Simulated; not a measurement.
Gd

Input file:

```
crystal:
  lattice:
    - [3.636, 0.0, 0.0]
    - [-1.818, 3.1488683682, 0.0]
    - [0.0, 0.0, 5.7826]
  atoms:
    - { symbol: Gd, position: [0.6666666667, 0.3333333333, 0.75], spin: 7.0 }
    - { symbol: Gd, position: [0.3333333333, 0.6666666667, 0.25], spin: 7.0 }
hamiltonian:
  xc: lda
  pseudopotentials: { kind: paw }
magnetization:
  spin_polarized: true
kpoints:
  mp_grid: { grid: [8, 8, 5] }
scf:
  occupations: { method: gaussian, width: 0.02 }
output:
  forces: true
  stress: true
  eigenvalues: true
  write_density: true
  write_potential: true
  elf: true
  volumetric_format: npy
```

Run with:

```sh
dft run input.yaml --threads 2 --pin off --max-ram 5632MiB --backend cpu --events-out ev --progress --plain --runs-dir out
```

Below, planes, directions and counts refer to the conventional cell (a = 3.64 Å, b = 3.64 Å, c = 5.78 Å, α = 90.00°, β = 90.00°, γ = 120.00°).

Space group P6₃/mmc; computed pressure about −4 GPa in this cell; the SCF solution may not be the lowest one; the program warned that another magnetic order may lie lower; spin-polarised.

The calculation used Kohn-Sham DFT of a periodic cell, LDA, built-in PAW.

The density is the valence pseudo-density of a PAW calculation; it isn't the true density close to the nuclei.

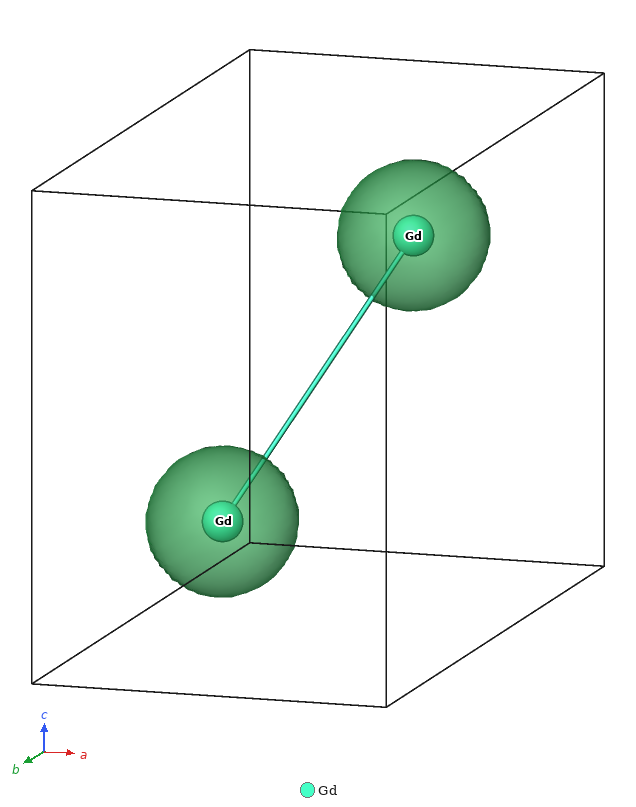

Figure 1. Isosurfaces of the spin density (up minus down) at +0.6 (green) and −0.6 e/Å³ (red), seen at an oblique angle. Sticks mark near contacts.

Where is the spin, and how is it ordered?

The spin density sits on Gd: +7.3 μB (×2) in one cell of 2 atoms: parallel moments (a ferromagnetic arrangement) in this solution. The cell of the calculation (2 atoms) carries 15.1 μB of net spin moment. Only one sign reaches the isovalue.

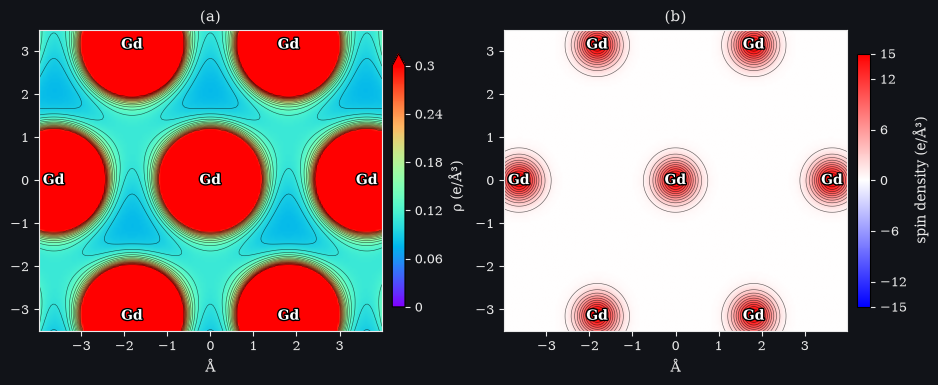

Figure 2. (a) valence charge density (pseudo); (b) magnetisation density (up minus down) on the (001) plane of the conventional cell.

What do the fields say about this system?

Atoms in the plane: Gd.
Gd–Gd (3.64 Å): ρ is about 0.1 e/Å³ halfway.
Between the atoms the lowest density in this plane is 0.08 e/Å³.

Run time: the LDA single point behind this (2 atoms in its input) took 6.2 s on 2 threads of Arm Neoverse V1, with a peak memory of 0.41 GiB. The host was shared, so the time is rough. The program was a development build.
